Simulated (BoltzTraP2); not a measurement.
# SrGaSnH: Seebeck coefficient across the gap

SrGaSnH (space group P3m1, No. 156), with a = 4.373 Å and c = 4.934 Å. Bands from the unnamed code with LDA, interpolated and summed by BoltzTraP2 with a constant relaxation time.

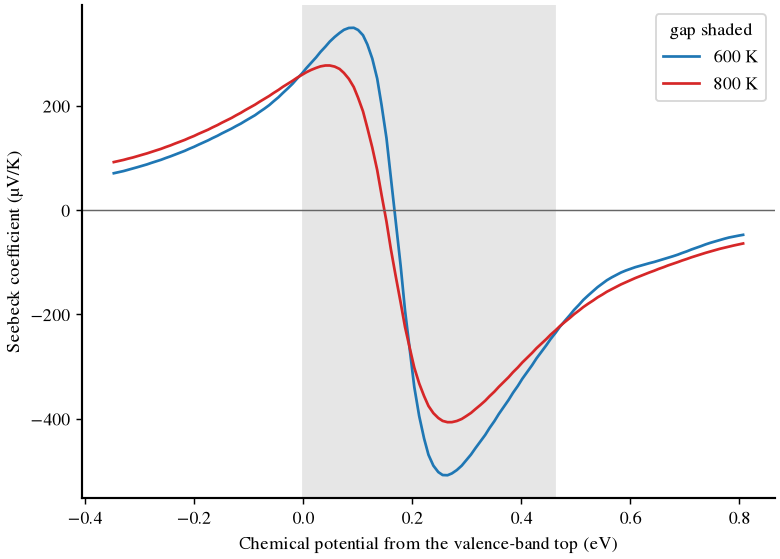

At 600 K S reaches 349 µV/K on the hole side of the gap and −509 µV/K on the electron side. It passes through zero at 0.17 eV, where the parts of holes and electrons cancel. The rule of Goldsmid and Sharp, E_g ≈ 2e|S|T at the largest |S|, gives 0.61 eV; the gap of these bands is 0.46 eV. The rule is rough where one side conducts better than the other, as here. LDA tends to make gaps too small, and the peaks with them. Spin–orbit coupling is left out; it would split the bands at the edges, which can change the curves for holes most.

Values given without a source come from calculations.

Measured cost of this study's runs, whether or not they are used above (LDA, SrGaSnH, 4 atoms), all on 2 threads of Intel Xeon 6975P-C (Granite Rapids), shared host:

| program | run | k-mesh | cutoff | dense mesh | wall time |
| --- | --- | --- | --- | --- | --- |
| unnamed code | cell relaxation | 9×9×8 | 420 eV | – | 22 s |
| unnamed code | SCF, dense-mesh levels and bands, from a saved state | 9×9×8 | 420 eV | 18×18×12 | 20 s |
| BoltzTraP2 | BoltzTraP2 interpolation and integration | – | – | 18×18×12 | 3.9 s |
